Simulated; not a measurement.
# Direct or indirect: TiO2 (P4_2/mnm)

```cif
data_structure
_symmetry_space_group_name_H-M 'P4_2/mnm'
_symmetry_Int_Tables_number 136
_cell_length_a 4.5922
_cell_length_b 4.5922
_cell_length_c 2.9574
_cell_angle_alpha 90.000
_cell_angle_beta 90.000
_cell_angle_gamma 90.000
_cell_volume 62.37
loop_
_atom_site_label
_atom_site_type_symbol
_atom_site_symmetry_multiplicity
_atom_site_Wyckoff_symbol
_atom_site_fract_x
_atom_site_fract_y
_atom_site_fract_z
_atom_site_occupancy
Ti1 Ti 2 a 0.50000 0.50000 0.50000 1
O1 O 4 f 0.80496 0.19504 0.50000 1
```

Method: PBE, independent particles, without spin-orbit coupling, line width 0.1 eV (Gaussian). The band structure gives a fundamental gap of 1.90 eV. The spectrum of vertical transitions near the edge:

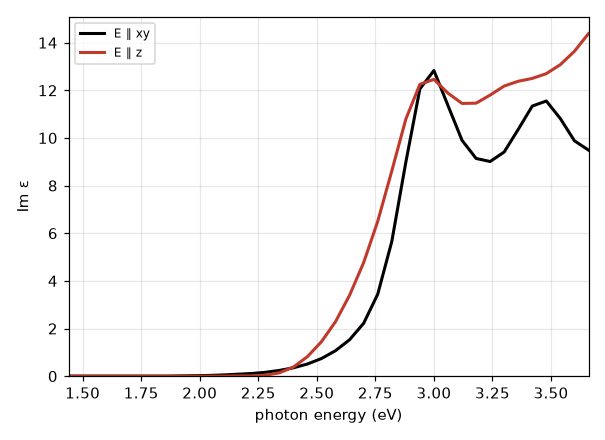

Task: Is the gap direct or indirect, and about where do vertical transitions set in?

Result: Direct: the band path has its least direct gap at the fundamental one, 1.90 eV, and the curves rise from there. Lines are broadened by 0.1 eV, which spreads the edge. Along the first axis the transitions at the gap are weak, so the curve there climbs slowly.

Measured cost of the runs behind these results (PBE, TiO2, 6 atoms, k-mesh 5×5×8, cutoff 420 eV), all on 4 threads of Arm Neoverse V1, shared host:

| run | dense mesh | wall time |
| --- | --- | --- |
| SCF and bands | – | 1.8 s |
| SCF and optical response | 6×6×8 | 33 s |

[Logs are printed without paths, hosts, clocks, repeated set-up lines and the standing remarks that a program may print on its own settings, such as how far it seeks lower states.]
